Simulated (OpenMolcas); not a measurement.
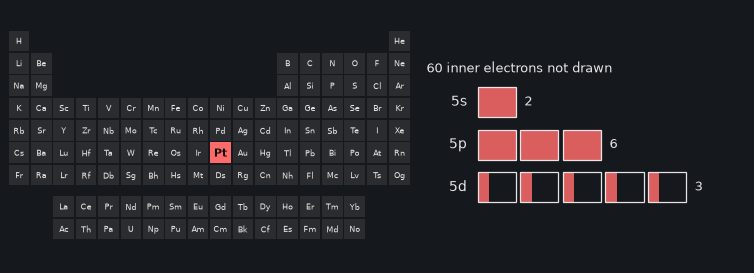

Figure 1. Left, the place of platinum in the periodic table; right, the outer shells of the leading configuration of the lowest level: a box for each of the 2l + 1 orbitals, shaded by the share of the shell that is filled, with the electron count at the right.

Run report: Pt⁷⁺, multiconfigurational calculation

System: Pt⁷⁺.
Method: state-averaged CASSCF, active space 3 electrons in the shell 5d, basis ANO-R3, X2C scalar Hamiltonian, spin-orbit coupling by RASSI with atomic mean-field integrals (OpenMolcas).

### The input
```
&GATEWAY
Coord
1

Pt 0.0 0.0 0.0
Basis=ANO-R3
Group=XYZ
NoMove
AngMom=0.0 0.0 0.0
AMFI
&SEWARD
&RASSCF
FileOrb=start.orb
Symmetry=1
Spin=4
nActEl=3 0 0
Inactive=15 19
Ras2=5 0
CIRoot=10 10 1
SDav=10
CIMx=300
Iter=120 100
PrWF=0.3
OrbListing=Nothing
MaxOrb=0
Atom
>>> COPY $Project.JobIph JOB001
&RASSCF
FileOrb=start.orb
Symmetry=1
Spin=2
nActEl=3 0 0
Inactive=15 19
Ras2=5 0
CIRoot=40 40 1
SDav=40
CIMx=300
Iter=120 100
PrWF=0.3
OrbListing=Nothing
MaxOrb=0
Atom
CIOnly
>>> COPY $Project.JobIph JOB002
&RASSI
NrOfJobIphs=2 10 35
1 2 3 4 5 6 7 8 9 10
1 2 3 4 5 6 7 8 9 10 11 12 13 14 15 16 17 18 19 20 21 22 23 24 25 26 27
28 29 30 31 32 33 34 35
IphNames
JOB001
JOB002
EJob
SpinOrbit
DIPRint=1.0
SOCoupling=1000.0
Subsets=2
MEES
Property=10
'ANGMOM' 1 'ANGMOM' 2 'ANGMOM' 3 'MLTPL  1' 1 'MLTPL  1' 2 'MLTPL  1' 3
'AMFI' 1 'AMFI' 2 'AMFI' 3 'MLTPL  2' 6
SOProperty=3
'ANGMOM' 1 'ANGMOM' 2 'ANGMOM' 3
```

The file start.orb holds starting orbitals from an earlier step. A driver script formed the levels outside the program, from RASSI's spin-orbit matrix and the active-space energies, averaged over the components of each term or state.

Run as:
```bash
OMP_NUM_THREADS=1 MOLCAS_MEM=2252 MOLCAS_PROJECT=a pymolcas a.inp > a.log  # once for each step of the input, in one work folder
```

### Output (extracts)
```
--- SEWARD ---
Basis set label: PT.ANO-R...9S7P6D4F2G2H.

      Electronic valence basis set:
      ------------------
      Associated Effective Charge  78.000000 au
      Associated Actual Charge     78.000000 au
      Nuclear Model: Finite nucleus - Gaussian distribution
        Gaussian exponent, Xi/bohr**(-2):  1.43099E+08

      Shell  nPrim  nBasis  Cartesian Spherical Contaminant
         s      26       9        X
         p      20       7        X
         d      15       6                 X
         f      10       4                 X
         g       4       2                 X
         h       3       2                 X
                  Relativistic X2C integrals
                  Atomic mean-field integrals
--- RASSCF ---
Wave function specifications:
      -----------------------------

      Number of closed shell electrons          68
      Number of electrons in active shells       3
      Max number of holes in RAS1 space          0
      Max nr of electrons in RAS3 space          0
      Number of inactive orbitals               34
      Number of active orbitals                  5
      Number of secondary orbitals              89
      Spin quantum number                      1.5
      State symmetry                             1
Orbital specifications:
      -----------------------

      Symmetry species                           1   2
                                                ag  au
      Frozen orbitals                            0   0
      Inactive orbitals                         15  19
      Active orbitals                            5   0
      RAS1 orbitals                              0   0
      RAS2 orbitals                              5   0
      RAS3 orbitals                              0   0
      Secondary orbitals                        37  52
      Deleted orbitals                           0   0
      Number of basis functions                 57  71
      Number of CSFs                            10
      Number of root(s) required                10
      Iter CI   SX   CI       RASSCF       Energy    max ROT     max BLB   max BLB  Level Ln srch  Step   QN
          iter iter root      energy       change     param      element    value   shift minimum  type update
 Nr of preliminary CI iterations:   1
      Total energies have been shifted. Add               -18000.00 au
        1   1    9    0  -397.65944958    0.00E+00   2.57E-01*  18  21 2  7.85E-01*  0.00   0.00    SX    NO
        2   1    9    0  -398.50029533   -8.41E-01*  3.36E-02   15  41 2  2.34E-01*  0.00   0.00    SX    NO
        3   1    9    0  -398.54439955   -4.41E-02*  1.03E-02   10  36 2 -1.37E-01*  0.00   0.00    SX    NO
        4   1    9    0  -398.55462767   -1.02E-02*  8.73E-03   13  39 2  9.13E-02*  0.00   0.00    SX    NO
        5   1    9    0  -398.55911621   -4.49E-03*  3.44E-03   15  41 2 -6.27E-02*  0.00   0.59    LS   YES
        6   1    7    0  -398.56305679   -3.94E-03*  2.99E-04   16  42 2 -1.71E-03*  0.00   1.03    QN   YES
        7   1    6    0  -398.56306036   -3.57E-06*  2.04E-05   15  23 1 -1.04E-04*  0.00   0.99    QN   YES
        8   1    4    0  -398.56306037   -5.93E-09   1.99E-06   15  23 1 -1.14E-05   0.00   0.98    QN   YES
      Convergence after  8 iterations
        9   1    4    0  -398.56306037   -6.55E-11   1.99E-06   15  22 1  4.31E-07   0.00   0.98    QN   YES
      Natural orbitals and occupation numbers for root  1
      sym 1:   0.849702   0.150298   1.000000   0.150298   0.849702
      Natural orbitals and occupation numbers for root  2
      sym 1:   0.768175   0.231825   0.768175   1.000000   0.231825
      Natural orbitals and occupation numbers for root  3
      sym 1:   0.662799   0.337201   0.662799   0.337201   1.000000
::    RASSCF root number  1 Total energy: -18398.58439780
::    RASSCF root number  2 Total energy: -18398.58439780
::    RASSCF root number  3 Total energy: -18398.58439780
::    RASSCF root number  4 Total energy: -18398.58439780
::    RASSCF root number  5 Total energy: -18398.58439780
::    RASSCF root number  6 Total energy: -18398.58439780
::    RASSCF root number  7 Total energy: -18398.58439780
::    RASSCF root number  8 Total energy: -18398.51327302
::    RASSCF root number  9 Total energy: -18398.51327302
::    RASSCF root number 10 Total energy: -18398.51327302
--- RASSCF ---
Wave function specifications:
      -----------------------------

      Number of closed shell electrons          68
      Number of electrons in active shells       3
      Max number of holes in RAS1 space          0
      Max nr of electrons in RAS3 space          0
      Number of inactive orbitals               34
      Number of active orbitals                  5
      Number of secondary orbitals              89
      Spin quantum number                      0.5
      State symmetry                             1
Orbital specifications:
      -----------------------

      Symmetry species                           1   2
                                                ag  au
      Frozen orbitals                            0   0
      Inactive orbitals                         15  19
      Active orbitals                            5   0
      RAS1 orbitals                              0   0
      RAS2 orbitals                              5   0
      RAS3 orbitals                              0   0
      Secondary orbitals                        37  52
      Deleted orbitals                           0   0
      Number of basis functions                 57  71
      Number of CSFs                            40
      Number of root(s) required                40
      Iter CI   SX   CI       RASSCF       Energy    max ROT     max BLB   max BLB  Level Ln srch  Step   QN
          iter iter root      energy       change     param      element    value   shift minimum  type update
 Nr of preliminary CI iterations:   1
        1   1    0    0-18398.45125375    0.00E+00   0.00E+00   16  35 1  6.47E-03*  0.00   0.00    SX    NO
      Natural orbitals and occupation numbers for root  1
      sym 1:   0.596672   0.715247   0.457628   0.680800   0.549654
      Natural orbitals and occupation numbers for root  2
      sym 1:   0.454352   0.562987   0.690531   0.587191   0.704939
      Natural orbitals and occupation numbers for root  3
      sym 1:   0.702952   0.540962   0.604117   0.471014   0.680955
::    RASSCF root number  1 Total energy: -18398.50515934
::    RASSCF root number  2 Total energy: -18398.50515934
::    RASSCF root number  3 Total energy: -18398.50515934
::    RASSCF root number  4 Total energy: -18398.50515934
::    RASSCF root number  5 Total energy: -18398.50515934
::    RASSCF root number  6 Total energy: -18398.50515934
::    RASSCF root number  7 Total energy: -18398.50515934
::    RASSCF root number  8 Total energy: -18398.50515934
::    RASSCF root number  9 Total energy: -18398.50515934
::    RASSCF root number 10 Total energy: -18398.48145108
::    RASSCF root number 11 Total energy: -18398.48145108
::    RASSCF root number 12 Total energy: -18398.48145108
::    RASSCF root number 13 Total energy: -18398.48145108
::    RASSCF root number 14 Total energy: -18398.48145108
::    RASSCF root number 15 Total energy: -18398.48145108
::    RASSCF root number 16 Total energy: -18398.48145108
::    RASSCF root number 17 Total energy: -18398.48145108
::    RASSCF root number 18 Total energy: -18398.48145108
::    RASSCF root number 19 Total energy: -18398.48145108
::    RASSCF root number 20 Total energy: -18398.48145108
::    RASSCF root number 21 Total energy: -18398.48145108
::    RASSCF root number 22 Total energy: -18398.48145108
::    RASSCF root number 23 Total energy: -18398.48145108
::    RASSCF root number 24 Total energy: -18398.47106229
::    RASSCF root number 25 Total energy: -18398.47106229
::    RASSCF root number 26 Total energy: -18398.47106229
::    RASSCF root number 27 Total energy: -18398.47106229
::    RASSCF root number 28 Total energy: -18398.47106228
::    RASSCF root number 29 Total energy: -18398.41032630
::    RASSCF root number 30 Total energy: -18398.41032630
--- RASSI ---
SPIN-FREE ENERGIES:
  (Shifted by EMIN (a.u.) =     -18398.5843978000)

 SF State       Relative EMIN(au)   Rel lowest level(eV)    D:o, cm**(-1)      L_eff

     1             0.0000000000        0.0000000000              0.0000         3.0
     2             0.0000000000        0.0000000000              0.0000         3.0
     3             0.0000000000        0.0000000000              0.0000         3.0
     4             0.0000000000        0.0000000000              0.0000         3.0
     5             0.0000000000        0.0000000000              0.0000         3.0
     6             0.0000000000        0.0000000000              0.0000         3.0
     7             0.0000000000        0.0000000000              0.0000         3.0
     8             0.0711247756        1.9354037393          15610.0839         1.0
     9             0.0711247756        1.9354037393          15610.0839         1.0
    10             0.0711247756        1.9354037393          15610.0839         1.0
    11             0.0792384630        2.1561884216          17390.8325         4.0
    12             0.0792384630        2.1561884216          17390.8325         4.0
    13             0.0792384630        2.1561884216          17390.8325         4.0
    14             0.0792384630        2.1561884216          17390.8325         4.0
    15             0.0792384630        2.1561884216          17390.8325         4.0
    16             0.0792384630        2.1561884216          17390.8325         4.0
    17             0.0792384630        2.1561884216          17390.8325         4.0
    18             0.0792384630        2.1561884216          17390.8325         4.0
    19             0.0792384630        2.1561884216          17390.8325         4.0
    20             0.1029467215        2.8013230009          22594.1937         4.6
    21             0.1029467215        2.8013230009          22594.1937         4.3
    22             0.1029467215        2.8013230009          22594.1937         4.2
    23             0.1029467215        2.8013230009          22594.1937         4.1
    24             0.1029467215        2.8013230009          22594.1937         3.7
    25             0.1029467215        2.8013230009          22594.1937         4.8
    26             0.1029467215        2.8013230009          22594.1937         4.3
    27             0.1029467215        2.8013230009          22594.1937         4.8
    28             0.1029467215        2.8013230009          22594.1937         4.8
    29             0.1029467215        2.8013230009          22594.1937         3.5
    30             0.1029467215        2.8013230009          22594.1937         4.1
    31             0.1029467215        2.8013230009          22594.1937         4.9
    32             0.1029467215        2.8013230009          22594.1937         4.8
    33             0.1029467215        2.8013230009          22594.1937         4.7
    34             0.1133355150        3.0840164731          24874.2704         2.0
    35             0.1133355150        3.0840164731          24874.2704         2.0
    36             0.1133355150        3.0840164731          24874.2704         2.0
    37             0.1133355150        3.0840164731          24874.2704         2.0
    38             0.1133355150        3.0840164731          24874.2704         2.0
    39             0.1740714971        4.7367267408          38204.2776         3.0
    40             0.1740714971        4.7367267408          38204.2776         3.0
Eigenvalues of complex Hamiltonian:
   -----------------------------------
  (Shifted by EMIN (a.u.) =     -18398.5843978000)

 SO State       Relative EMIN(au)   Rel lowest level(eV)    D:o, cm**(-1)     J-value

     1            -0.0852139070        0.0000000000              0.0000         1.1
     2            -0.0852139070        0.0000000000              0.0000         1.2
     3            -0.0852139070        0.0000000000              0.0000         1.4
     4            -0.0852139070        0.0000000000              0.0000         0.8
     5            -0.0453174279        1.0856385028           8756.2650         1.9
     6            -0.0453174279        1.0856385028           8756.2650         1.8
     7            -0.0453174279        1.0856385028           8756.2650         2.2
     8            -0.0453174279        1.0856385028           8756.2650         1.7
     9            -0.0453174279        1.0856385028           8756.2650         2.2
    10            -0.0453174279        1.0856385028           8756.2650         2.0
    11            -0.0127220163        1.9726048354          15910.1310         2.7
    12            -0.0127220163        1.9726048354          15910.1310         2.8
    13            -0.0127220163        1.9726048354          15910.1310         2.7
    14            -0.0127220163        1.9726048354          15910.1310         3.1
    15            -0.0127220163        1.9726048354          15910.1310         2.8
    16            -0.0127220163        1.9726048354          15910.1310         3.0
    17            -0.0127220163        1.9726048354          15910.1310         2.2
    18            -0.0127220163        1.9726048354          15910.1310         2.8
    19             0.0073452055        2.5186617605          20314.3771         3.4
    20             0.0073452055        2.5186617606          20314.3771         3.6
    21             0.0073452055        2.5186617605          20314.3771         3.4
    22             0.0073452055        2.5186617606          20314.3771         3.7
    23             0.0073452055        2.5186617606          20314.3771         3.8
    24             0.0073452055        2.5186617606          20314.3771         3.8
    25             0.0073452055        2.5186617605          20314.3771         3.4
    26             0.0073452055        2.5186617605          20314.3771         3.9
    27             0.0073452055        2.5186617605          20314.3771         3.0
    28             0.0073452055        2.5186617605          20314.3771         3.9
    29             0.0087985496        2.5582092686          20633.3493         1.0
    30             0.0087985496        2.5582092687          20633.3493         1.4
    31             0.0087985496        2.5582092687          20633.3493         0.8
    32             0.0087985496        2.5582092687          20633.3493         1.3
    33             0.0231131488        2.9477293542          23775.0406         0.4
    34             0.0231131488        2.9477293542          23775.0406         0.4
    35             0.0615572877        3.9938476673          32212.5538         2.7
    36             0.0615572877        3.9938476673          32212.5538         3.0
    37             0.0615572877        3.9938476673          32212.5538         2.8
    38             0.0615572877        3.9938476673          32212.5538         2.7
    39             0.0615572877        3.9938476672          32212.5538         2.4
    40             0.0615572877        3.9938476673          32212.5538         2.7
    41             0.0615572877        3.9938476673          32212.5538         3.1
Weights of the five most important spin-orbit-free states for each spin-orbit state.

 SO State  Total energy (au)           Spin-free states, spin, and weights
 -------------------------------------------------------------------------------------------------------
    1        -0.085214       4 1.5  0.1890    6 1.5  0.1623    5 1.5  0.1420    7 1.5  0.1304    3 1.5  0.0773
    2        -0.085214       1 1.5  0.1742    2 1.5  0.1607    3 1.5  0.1563    7 1.5  0.1220    5 1.5  0.0832
    3        -0.085214       5 1.5  0.1686    1 1.5  0.1497    2 1.5  0.1480    6 1.5  0.1317    7 1.5  0.1119
    4        -0.085214       3 1.5  0.2153    6 1.5  0.1193    4 1.5  0.1178    7 1.5  0.1106    2 1.5  0.0996
    5        -0.045317       6 1.5  0.1569    4 1.5  0.1539    1 1.5  0.1499    2 1.5  0.1470    5 1.5  0.1277
    6        -0.045317       3 1.5  0.1734    4 1.5  0.1721    7 1.5  0.1633    6 1.5  0.1330    5 1.5  0.1172
    7        -0.045317       1 1.5  0.2145    2 1.5  0.1667    6 1.5  0.1400    3 1.5  0.1280    5 1.5  0.1126
    8        -0.045317       5 1.5  0.2007    6 1.5  0.1736    3 1.5  0.1530    4 1.5  0.1487    2 1.5  0.1257
    9        -0.045317       7 1.5  0.1888    1 1.5  0.1549    4 1.5  0.1509    2 1.5  0.1390    3 1.5  0.1148
   10        -0.045317       1 1.5  0.1750    5 1.5  0.1574    3 1.5  0.1438    7 1.5  0.1370    2 1.5  0.1243
   11        -0.012722       5 1.5  0.2131    7 1.5  0.2100    6 1.5  0.1676    2 1.5  0.0821    4 1.5  0.0643
   12        -0.012722       2 1.5  0.1999    1 1.5  0.1751    7 1.5  0.1200    5 1.5  0.1120    3 1.5  0.0864
```

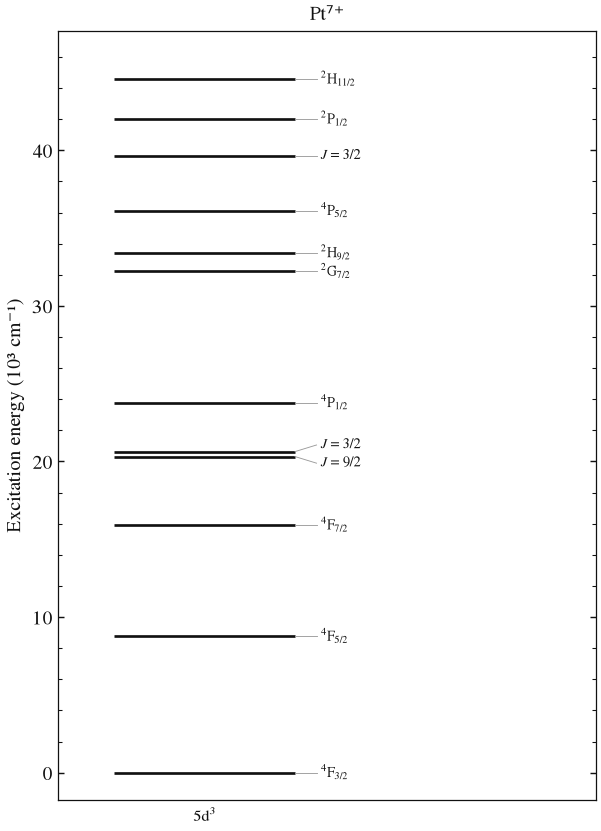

Figure 2. Level diagram of Pt⁷⁺. The lowest level is 5d³ ⁴F₃/₂. The first excited level, 5d³ ⁴F₅/₂, lies at 8,760 cm⁻¹. All levels drawn have even parity, so no electric dipole line joins them. The leading LS term holds 73 % of a level on average, 83 % of the ground level. The ground level has g = 0.483. Spin-orbit coupling puts the ground level 18,700 cm⁻¹ below the lowest spin-free term.

| Configuration | Level | E (cm⁻¹) | Landé g |
| --- | --- | --- | --- |
| 5d³ | ⁴F₃/₂ | 0 | 0.483 |
| 5d³ | ⁴F₅/₂ | 8,756 | 1.038 |
| 5d³ | ⁴F₇/₂ | 15,910 | 1.187 |
| 5d³ | J = 9/2 (even, mixed) | 20,310 | 1.204 |
| 5d³ | J = 3/2 (even, mixed) | 20,630 | 1.407 |
| 5d³ | ⁴P₁/₂ | 23,780 | 2.112 |
| 5d³ | ²G₇/₂ | 32,210 | 0.952 |
| 5d³ | ²H₉/₂ | 33,410 | 1.075 |
| 5d³ | ⁴P₅/₂ | 36,120 | 1.556 |
| 5d³ | J = 3/2 (even, mixed) | 39,650 | 1.179 |
| 5d³ | ²P₁/₂ | 42,010 | 1.224 |
| 5d³ | ²H₁₁/₂ | 44,570 | 1.091 |

### Results in brief

- outcome: converged
- lowest level: 5d³ ⁴F₃/₂
- first excited level: 5d³ ⁴F₅/₂, 8,756 cm⁻¹
- energy of the lowest spin-free term: −18398.58440 hartree
- energy of the lowest spin-orbit level: −18398.66961 hartree
- largest spread among components of a term: 0.0 cm⁻¹
- hardware: 1 thread of Intel Xeon (Sapphire Rapids), 256 GiB of memory available, shared host
- wall time: 20 s

### Notes

Without dynamic correlation the splittings between terms come out too large, often by 20 to 50 %. Limits: only configurations of the active space are included.
